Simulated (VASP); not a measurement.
## A VASP study of InSe (AM05): structure first, properties next

Aim: relax InSe with AM05, compute its properties on that cell and hold them against experiment. The steps: full relaxation (AM05), second relaxation, density, ELF and potential (AM05), bands along the symmetry lines (AM05), density of states (AM05), zone-centre phonons (AM05) and bands along the symmetry lines (AM05 + SOC). The start is a computed cell from the Materials Project.

Program: VASP 6.6.1. Level of theory: AM05; plane waves and PAW (In_d, Se), in the first sound run; inputs show where later runs differ. Results are calculated unless marked as measured.

**Measured values to reproduce.**

“Indium selenide: an insight into electronic band structure and surface excitations” (2017, pmc:5469805) reports for InSe, beta polytype, hexagonal, by X-ray diffraction (single crystal grown by modified Bridgman-Stockbarger method): lattice constant a (a = b) 4.005 ± 0.004 Å; lattice constant c 16.66 ± 0.004 Å.

This is a report of a sequence of runs, with most program output left out.

### Step 1. The structure

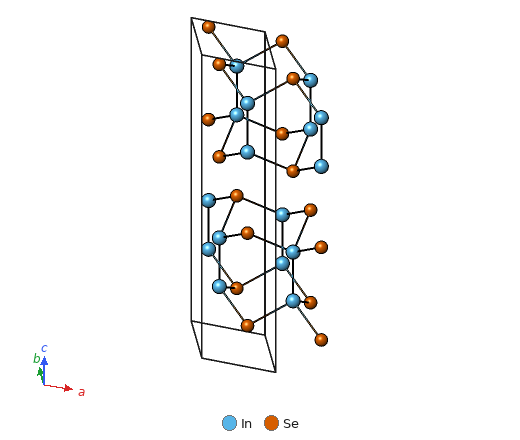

The starting structure, seen from a free direction (indium blue, selenium orange). 2×2×1 cells are drawn.

Coordinates:

```cif
data_structure
_symmetry_space_group_name_H-M 'P6_3/mmc'
_symmetry_Int_Tables_number 194
_cell_length_a 4.0417
_cell_length_b 4.0417
_cell_length_c 17.4284
_cell_angle_alpha 90.000
_cell_angle_beta 90.000
_cell_angle_gamma 120.000
_cell_volume 246.56
loop_
_atom_site_label
_atom_site_type_symbol
_atom_site_symmetry_multiplicity
_atom_site_Wyckoff_symbol
_atom_site_fract_x
_atom_site_fract_y
_atom_site_fract_z
_atom_site_occupancy
In1 In 4 f 0.33333 0.66667 0.33030 1
Se1 Se 4 f 0.33333 0.66667 0.59732 1
```

### Step 2. Full relaxation (AM05)

Properties are meant for the cell that this level of theory prefers, so cell and atoms are relaxed first (ISIF = 3) until forces and stress are small; EDIFFG sets the threshold. AM05 is built from the electron gas and the surface model, and does well on lattice constants.

Input file INCAR:

```
SYSTEM = InSe
PREC = Accurate
ENCUT = 400
EDIFF = 1E-06
NELM = 100
ISMEAR = 0
SIGMA = 0.05
LREAL = .FALSE.
ALGO = Normal
GGA = AM
NBANDS = 47
LORBIT = 11
LWAVE = .FALSE.
LCHARG = .FALSE.
KPAR = 4
IBRION = 2
NSW = 60
ISIF = 3
EDIFFG = -0.01
```

Input file POSCAR:

```
InSe
1.0
    4.0417341675      0.0000000000      0.0000000000
   -2.0208670837      3.5002444644      0.0000000000
    0.0000000000      0.0000000000     17.4284434000
In Se
4 4
Direct
    0.3333333300      0.6666666700      0.3303039600
    0.6666666700      0.3333333300      0.8303039600
    0.6666666700      0.3333333300      0.6696960400
    0.3333333300      0.6666666700      0.1696960400
    0.3333333300      0.6666666700      0.5973247600
    0.6666666700      0.3333333300      0.0973247600
    0.6666666700      0.3333333300      0.4026752400
    0.3333333300      0.6666666700      0.9026752400
```

Input file KPOINTS:

```
Automatic mesh
0
Gamma
6 6 2
0 0 0
```

The projector-augmented-wave data sets are In_d and Se (PBE family, release 64).

Launch:

```sh
$ mpirun -np 4 vasp_std
```

It took 5.5 min on 4 MPI ranks of Intel Xeon 6975P-C (Granite Rapids), shared host; peak memory 1.4 GiB.

The gap is read on the k-mesh alone, so it is an upper bound where the band edges lie off the mesh. The bonds form layers, held to each other by dispersion, which AM05 lacks, so the spacing between them is unreliable. The PAW data sets were made with PBE, which is usual practice but a small mismatch for other functionals. The run keeps the 24 symmetry operations of its start, so it cannot find a distortion of lower symmetry.

Relaxation path (22 of 28):

| step | energy less that of the first step (eV) | largest force (eV/Å) | pressure (GPa) | volume (Å³) |
| --- | --- | --- | --- | --- |
| 1 | 0.0000 | 0.0658 | -0.22 | 246.56 |
| 2 | -0.0018 | 0.0576 | 0.07 | 245.08 |
| 4 | -0.0026 | 0.0228 | 0.06 | 245.08 |
| 5 | -0.0029 | 0.0512 | 0.02 | 245.22 |
| 6 | -0.0036 | 0.0542 | 0.00 | 245.37 |
| 7 | -0.0044 | 0.0616 | 0.01 | 245.78 |
| 9 | -0.0054 | 0.0517 | 0.06 | 246.15 |
| 10 | -0.0076 | 0.0363 | 0.18 | 246.82 |
| 11 | -0.0084 | 0.0906 | 0.43 | 248.15 |
| 13 | -0.0091 | 0.0714 | 0.35 | 248.00 |
| 14 | -0.0102 | 0.0616 | 0.30 | 248.71 |
| 15 | -0.0119 | 0.0422 | 0.21 | 250.14 |
| 16 | -0.0137 | 0.0190 | 0.05 | 253.01 |
| 18 | -0.0142 | 0.0110 | -0.02 | 254.15 |
| 19 | -0.0148 | 0.0175 | -0.08 | 255.04 |
| 20 | -0.0146 | 0.0494 | -0.20 | 256.82 |
| 22 | -0.0155 | 0.0343 | -0.05 | 255.56 |
| 23 | -0.0156 | 0.0377 | 0.00 | 255.48 |
| 24 | -0.0155 | 0.0441 | 0.11 | 255.31 |
| 25 | -0.0156 | 0.0400 | 0.03 | 255.43 |
| 27 | -0.0159 | 0.0109 | 0.03 | 255.59 |
| 28 | -0.0159 | 0.0099 | 0.02 | 255.58 |

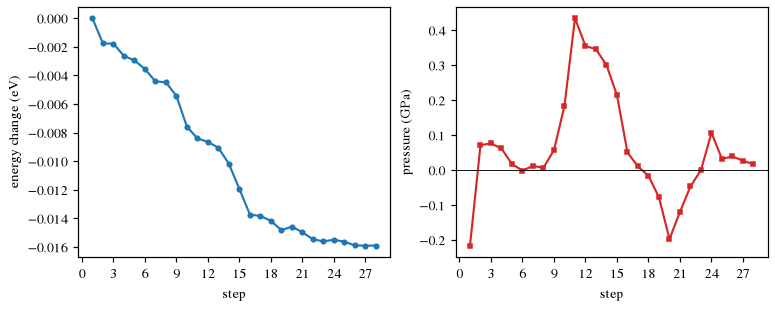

Energy and pressure along the relaxation.

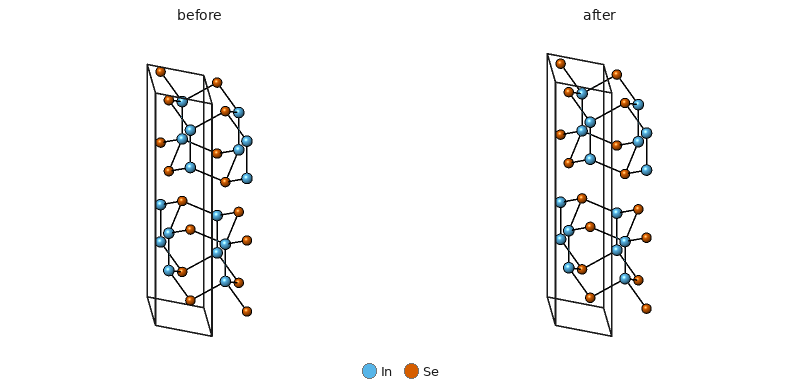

Before and after, at one scale.

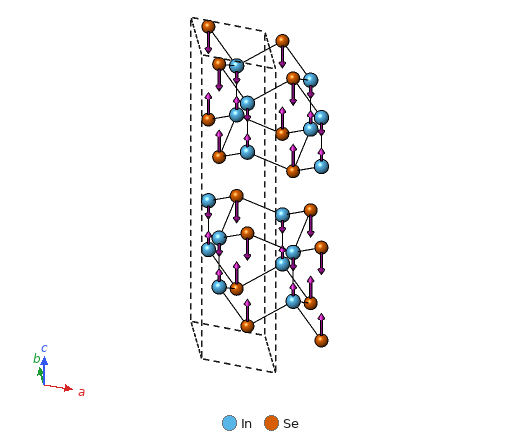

Displacements in the relaxation, exaggerated, measured against the changing cell; the longest in the cell stands for 0.12 Å. 2×2×1 cells are drawn.

| conventional cell, symmetrised | before | after | change |
| --- | --- | --- | --- |
| a (Å) | 4.042 | 4.022 | -0.5 % |
| b (Å) | 4.042 | 4.022 | -0.5 % |
| c (Å) | 17.428 | 18.245 | +4.7 % |
| volume (Å³/atom) | 30.82 | 31.95 | +3.7 % |

The atoms that moved most (Å, as changes of fractional coordinates times the final cell):

| atom | dx | dy | dz | length |
| --- | --- | --- | --- | --- |
| Se6 | 0.000 | 0.000 | 0.124 | 0.124 |
| Se7 | 0.000 | 0.000 | -0.124 | 0.124 |
| Se8 | 0.000 | 0.000 | -0.124 | 0.124 |
| Se5 | 0.000 | 0.000 | 0.124 | 0.124 |
| In1 | 0.000 | 0.000 | -0.075 | 0.075 |
| In4 | 0.000 | 0.000 | 0.075 | 0.075 |
| In2 | 0.000 | 0.000 | -0.075 | 0.075 |
| In3 | 0.000 | 0.000 | 0.075 | 0.075 |

The relaxed structure:

```xyz
8
Lattice="4.0219 0.0000 0.0000 -2.0109 3.4830 0.0000 0.0000 0.0000 18.2448" Properties=species:S:1:pos:R:3 pbc="T T T"
In    0.0000    2.3220    5.9515
In    2.0109    1.1610   15.0739
In    2.0109    1.1610   12.2934
In    0.0000    2.3220    3.1709
Se    0.0000    2.3220   11.0224
Se    2.0109    1.1610    1.8999
Se    2.0109    1.1610    7.2225
Se    0.0000    2.3220   16.3449
```

Numbers from this step:

```
electrons                       : 76
bands                           : 47
irreducible k-points            : 14
symmetry operations             : 24
free energy (TOTEN)             : -29.19 eV
Fermi energy                    : 3.160 eV
pressure                        : 0.01705 GPa
metallic                        : no
valence top at k                : 0, 0, 0
conduction bottom at k          : 0, 0, 0
least direct gap at k           : 0, 0, 0
SCF cycles over all ionic steps : 195
gap on the k-mesh               : 0.8657 eV
least direct gap on the k-mesh  : 0.8657 eV
```

It ends with a largest force of 0.010 eV/Å and a pressure of 0.02 GPa.

### Step 3. Second relaxation

A relaxation keeps the plane waves of the cell it began with, so it is repeated from the new cell, on a basis made for it. The mesh changes with the cell too.

INCAR is that of step 2.

Input file POSCAR:

```
InSe
1.0
    4.0218765533      0.0000000000      0.0000000000
   -2.0109382766      3.4830472660      0.0000000000
    0.0000000000      0.0000000000     18.2448494116
In Se
4 4
Direct
    0.3333333300      0.6666666700      0.3262015598
    0.6666666700      0.3333333300      0.8262015598
    0.6666666700      0.3333333300      0.6737984402
    0.3333333300      0.6666666700      0.1737984402
    0.3333333300      0.6666666700      0.6041352859
    0.6666666700      0.3333333300      0.1041352859
    0.6666666700      0.3333333300      0.3958647141
    0.3333333300      0.6666666700      0.8958647141
```

Input file KPOINTS:

```
Automatic mesh
0
Gamma
7 7 2
0 0 0
```

Launch:

```sh
$ mpirun -np 4 vasp_std
```

It took 5.6 min on 4 MPI ranks; peak memory 1.4 GiB; 22 min of CPU time.

Relaxation path (22 of 30):

| step | energy less that of the first step (eV) | largest force (eV/Å) | pressure (GPa) | volume (Å³) |
| --- | --- | --- | --- | --- |
| 1 | 0.0000 | 0.0095 | 0.04 | 255.58 |
| 2 | -0.0001 | 0.0152 | -0.01 | 255.91 |
| 4 | -0.0001 | 0.0166 | -0.01 | 256.00 |
| 5 | -0.0001 | 0.0186 | -0.02 | 256.12 |
| 7 | -0.0002 | 0.0326 | -0.01 | 256.40 |
| 8 | -0.0003 | 0.0297 | 0.00 | 256.42 |
| 9 | -0.0005 | 0.0220 | 0.01 | 256.50 |
| 11 | -0.0008 | 0.0275 | 0.11 | 256.93 |
| 12 | -0.0008 | 0.0105 | 0.07 | 256.79 |
| 13 | -0.0009 | 0.0137 | 0.07 | 256.94 |
| 15 | -0.0014 | 0.0390 | -0.01 | 258.31 |
| 16 | -0.0014 | 0.0724 | -0.12 | 260.14 |
| 18 | -0.0016 | 0.0532 | -0.06 | 259.33 |
| 19 | -0.0018 | 0.0474 | -0.07 | 259.74 |
| 20 | -0.0023 | 0.0349 | -0.06 | 260.58 |
| 22 | -0.0033 | 0.0347 | -0.05 | 265.56 |
| 23 | -0.0034 | 0.0231 | -0.06 | 264.66 |
| 24 | -0.0033 | 0.0105 | -0.06 | 263.45 |
| 26 | -0.0034 | 0.0187 | -0.06 | 264.38 |
| 27 | -0.0035 | 0.0164 | -0.01 | 264.41 |
| 29 | -0.0036 | 0.0027 | 0.04 | 264.70 |
| 30 | -0.0036 | 0.0087 | 0.02 | 264.81 |

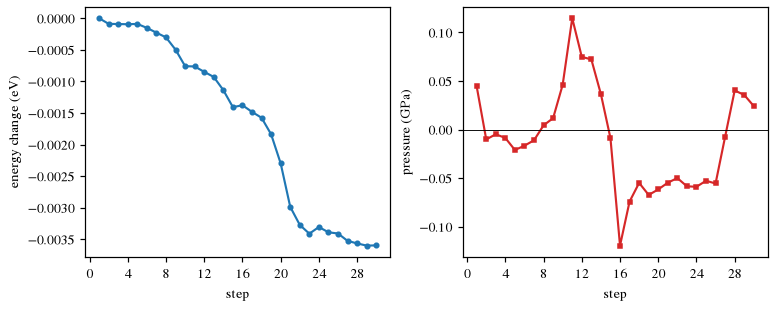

Energy and pressure along the relaxation.

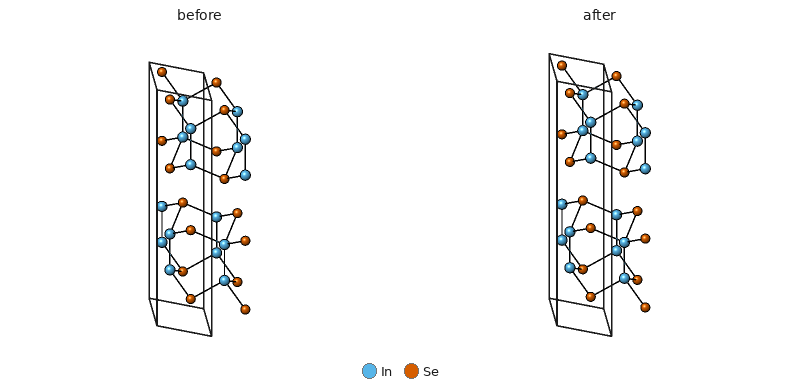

Before and after, at one scale.

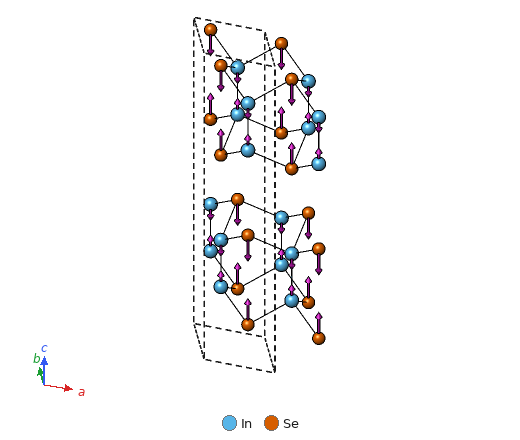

Displacements in the relaxation, exaggerated, measured against the changing cell; the longest in the cell stands for 0.10 Å. 2×2×1 cells are drawn.

| conventional cell, symmetrised | before | after | change |
| --- | --- | --- | --- |
| a (Å) | 4.022 | 4.021 | -0.0 % |
| b (Å) | 4.022 | 4.021 | -0.0 % |
| c (Å) | 18.245 | 18.911 | +3.6 % |
| volume (Å³/atom) | 31.95 | 33.10 | +3.6 % |

The atoms that moved most (Å, as changes of fractional coordinates times the final cell):

| atom | dx | dy | dz | length |
| --- | --- | --- | --- | --- |
| Se8 | 0.000 | 0.000 | -0.098 | 0.098 |
| Se5 | 0.000 | 0.000 | 0.098 | 0.098 |
| Se7 | 0.000 | 0.000 | -0.098 | 0.098 |
| Se6 | 0.000 | 0.000 | 0.098 | 0.098 |
| In4 | 0.000 | 0.000 | 0.052 | 0.052 |
| In3 | 0.000 | 0.000 | 0.052 | 0.052 |
| In2 | 0.000 | 0.000 | -0.052 | 0.052 |
| In1 | 0.000 | 0.000 | -0.052 | 0.052 |

Final coordinates:

```xyz
8
Lattice="4.0211 0.0000 0.0000 -2.0106 3.4824 0.0000 0.0000 0.0000 18.9106" Properties=species:S:1:pos:R:3 pbc="T T T"
In    0.0000    2.3216    6.1171
In    2.0106    1.1608   15.5724
In    2.0106    1.1608   12.7935
In    0.0000    2.3216    3.3382
Se    0.0000    2.3216   11.5229
Se    2.0106    1.1608    2.0676
Se    2.0106    1.1608    7.3877
Se    0.0000    2.3216   16.8430
```

Numbers from this step:

- irreducible k-points: 16
- free energy (TOTEN): -29.21 eV
- Fermi energy: 2.701 eV
- pressure: 0.02410 GPa
- SCF cycles over all ionic steps: 196
- gap on the k-mesh: 1.057 eV
- least direct gap on the k-mesh: 1.057 eV

It ends with a largest force of 0.009 eV/Å and a pressure of 0.02 GPa.

### Step 4. Density, ELF and potential (AM05)

A single point on the relaxed cell gives a clean self-consistent state, with density, ELF and potential written out.

Changes to INCAR since step 3:

```diff
@@ -13,7 +13,5 @@
 LWAVE = .FALSE.
-LCHARG = .FALSE.
-KPAR = 4
-IBRION = 2
-NSW = 60
-ISIF = 3
-EDIFFG = -0.01
+LCHARG = .TRUE.
+ISIF = 2
+LELF = .TRUE.
+LVHAR = .TRUE.
```

Input file POSCAR:

```
InSe
1.0
    4.0211402970      0.0000000000      0.0000000000
   -2.0105701484      3.4824096493      0.0000000000
    0.0000000000      0.0000000000     18.9106262096
In Se
4 4
Direct
    0.3333333300      0.6666666700      0.3234735892
    0.6666666700      0.3333333300      0.8234735892
    0.6666666700      0.3333333300      0.6765264108
    0.3333333300      0.6666666700      0.1765264108
    0.3333333300      0.6666666700      0.6093342005
    0.6666666700      0.3333333300      0.1093342005
    0.6666666700      0.3333333300      0.3906657995
    0.3333333300      0.6666666700      0.8906657995
```

KPOINTS is that of step 3.

Launch:

```sh
$ mpirun -np 4 vasp_std
```

Wall time 25 s (4 MPI ranks); peak memory 0.75 GiB.

This step gave:

```
SCF cycles          : 14
bands               : 48
free energy (TOTEN) : -29.22 eV
Fermi energy        : 2.718 eV
pressure            : 0.04589 GPa
```

Valence electrons inside each PAW sphere by angular momentum. Sphere charges, by row:

| atom | s (e) | p (e) | d (e) | tot (e) |
| --- | --- | --- | --- | --- |
| In1 | 0.859 | 0.673 | 9.886 | 11.42 |
| In2 | 0.859 | 0.673 | 9.886 | 11.42 |
| In3 | 0.859 | 0.673 | 9.886 | 11.42 |
| In4 | 0.859 | 0.673 | 9.886 | 11.42 |
| Se5 | 1.47 | 2.336 | 0.022 | 3.828 |
| Se6 | 1.47 | 2.336 | 0.022 | 3.828 |
| Se7 | 1.47 | 2.336 | 0.022 | 3.828 |
| Se8 | 1.47 | 2.336 | 0.022 | 3.828 |

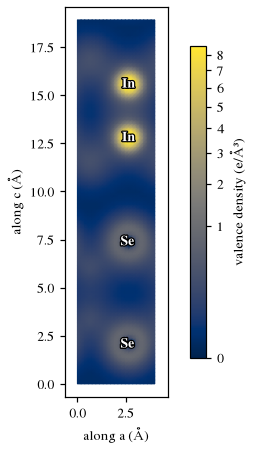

Valence density in the ac plane at fractional y = 0.333, with atoms of In and Se within 0.2 Å of it. It is the smooth field of the valence electrons, not physical close to the nuclei. The colour scale is stretched toward low values.

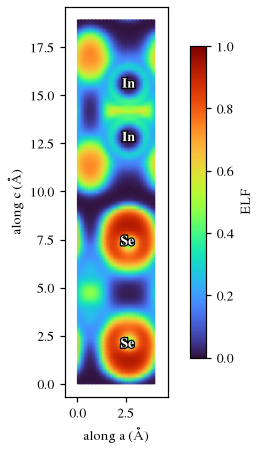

ELF in the ac plane at fractional y = 0.333, with atoms of In and Se within 0.2 Å of it. It is the smooth field of the valence electrons, not physical close to the nuclei.

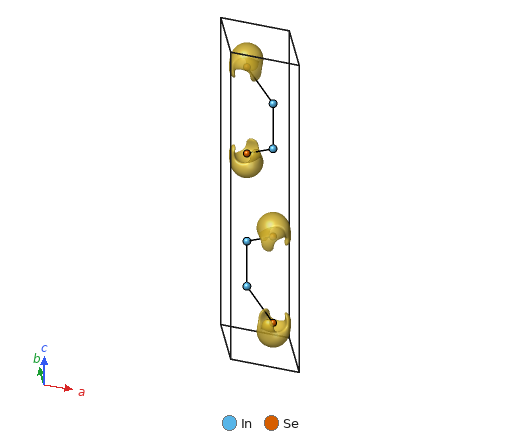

Surface of ELF = 0.85.

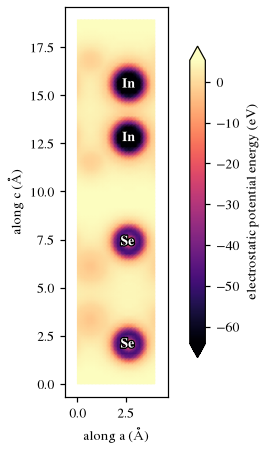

Electrostatic potential energy in the ac plane at fractional y = 0.333, with atoms of In and Se within 0.2 Å of it. With pseudopotentials it is smooth inside the atoms' cores, unlike the true potential.

In this run the pressure is 0.05 GPa, small enough to go on.

### Step 5. Bands along the symmetry lines (AM05)

The mesh alone shows little of the dispersion and can miss band extrema, so KPOINTS_OPT adds a path through the symmetry points after the self-consistent cycle.

Input file INCAR:

```
SYSTEM = InSe
PREC = Accurate
ENCUT = 400
EDIFF = 1E-06
NELM = 100
ISMEAR = 0
SIGMA = 0.05
LREAL = .FALSE.
ALGO = Normal
GGA = AM
NBANDS = 59
LORBIT = 11
LWAVE = .FALSE.
LCHARG = .FALSE.
KPAR = 4
```

POSCAR is that of step 4.

KPOINTS is that of step 4.

Input file KPOINTS_OPT:

```
Line mode
12
Line-mode
Reciprocal
  0.00000000   0.00000000   0.00000000 GAMMA
  0.50000000   0.00000000   0.00000000 M

  0.50000000   0.00000000   0.00000000 M
  0.33333333   0.33333333   0.00000000 K

  0.33333333   0.33333333   0.00000000 K
  0.00000000   0.00000000   0.00000000 GAMMA

  0.00000000   0.00000000   0.00000000 GAMMA
  0.00000000   0.00000000   0.50000000 A

  0.00000000   0.00000000   0.50000000 A
  0.50000000   0.00000000   0.50000000 L

  0.50000000   0.00000000   0.50000000 L
  0.33333333   0.33333333   0.50000000 H

  0.33333333   0.33333333   0.50000000 H
  0.00000000   0.00000000   0.50000000 A

  0.50000000   0.00000000   0.50000000 L
  0.50000000   0.00000000   0.00000000 M

  0.33333333   0.33333333   0.00000000 K
  0.33333333   0.33333333   0.50000000 H
```

Launch:

```sh
$ mpirun -np 4 vasp_std
```

The job ended after 2.2 min (4 MPI ranks; peak memory 1.9 GiB; 7.6 min of CPU time).

Spin-orbit coupling is off here; with elements this heavy it splits and shifts levels by tenths of an eV or more.

This step gave:

- SCF cycles: 15
- bands: 59
- Fermi energy: 2.764 eV
- pressure: 0.04616 GPa
- least gap on mesh and path: 1.055 eV
- least direct gap on mesh and path: 1.057 eV
- valence top at k: 0.03030, 0.03030, 0

The electronic bands at the labelled points (eV, zero at the valence-band top; v1 is the highest filled band, c1 the lowest empty one):

| point | v4 | v3 | v2 | v1 | c1 | c2 | c3 | c4 |
| --- | --- | --- | --- | --- | --- | --- | --- | --- |
| Γ | -0.72 | -0.72 | -0.64 | 0.00 | 1.06 | 1.62 | 2.47 | 2.50 |
| M | -1.71 | -1.67 | -1.30 | -1.15 | 1.91 | 1.91 | 2.15 | 2.18 |
| K | -1.59 | -1.59 | -1.37 | -1.37 | 2.24 | 2.40 | 2.89 | 2.89 |
| Γ | -0.72 | -0.72 | -0.64 | 0.00 | 1.06 | 1.62 | 2.47 | 2.50 |
| A | -0.73 | -0.73 | -0.36 | -0.36 | 1.37 | 1.37 | 2.49 | 2.49 |
| L | -1.69 | -1.69 | -1.23 | -1.23 | 2.01 | 2.01 | 2.06 | 2.06 |
| H | -1.62 | -1.62 | -1.35 | -1.35 | 2.32 | 2.32 | 2.87 | 2.87 |
| A | -0.73 | -0.73 | -0.36 | -0.36 | 1.37 | 1.37 | 2.49 | 2.49 |
| jump to L | -1.69 | -1.69 | -1.23 | -1.23 | 2.01 | 2.01 | 2.06 | 2.06 |
| M | -1.71 | -1.67 | -1.30 | -1.15 | 1.91 | 1.91 | 2.15 | 2.18 |
| jump to K | -1.59 | -1.59 | -1.37 | -1.37 | 2.24 | 2.40 | 2.89 | 2.89 |
| H | -1.62 | -1.62 | -1.35 | -1.35 | 2.32 | 2.32 | 2.87 | 2.87 |

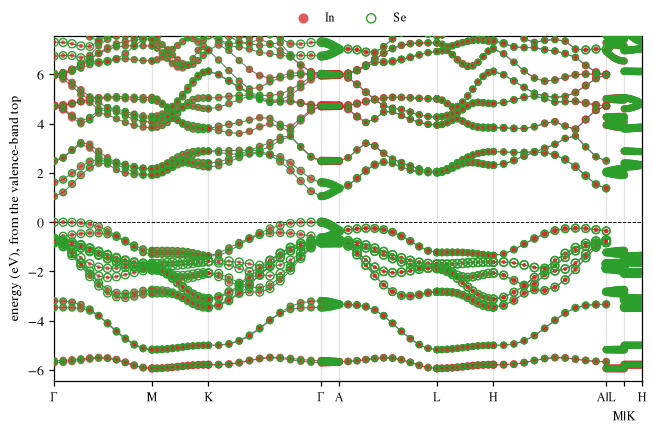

Electronic bands along the path; dots are coloured as in the legend, and their area grows with the weight.

The path finds the gap of the mesh within 0.02 eV, so the mesh comes close to both band edges.

[end of part 1 of 2]

[Lines on the potential files, build, host, timing and source positions are cut from VASP's logs without a mark.]

[Logs are printed without paths, hosts, clocks, repeated set-up lines and the standing remarks that a program may print on its own settings, such as how far it seeks lower states.]

[Hosts, paths, dates, database ids (printed as entryN), source tags and the programs' standing remarks are cut or masked in the printed files.]

[A measured line is paired with the nearest computed mode of its activity, which favours agreement.]

[In band tables of VASP the shares of atoms and orbitals are scaled to a sum of 1 inside the atoms' spheres.]
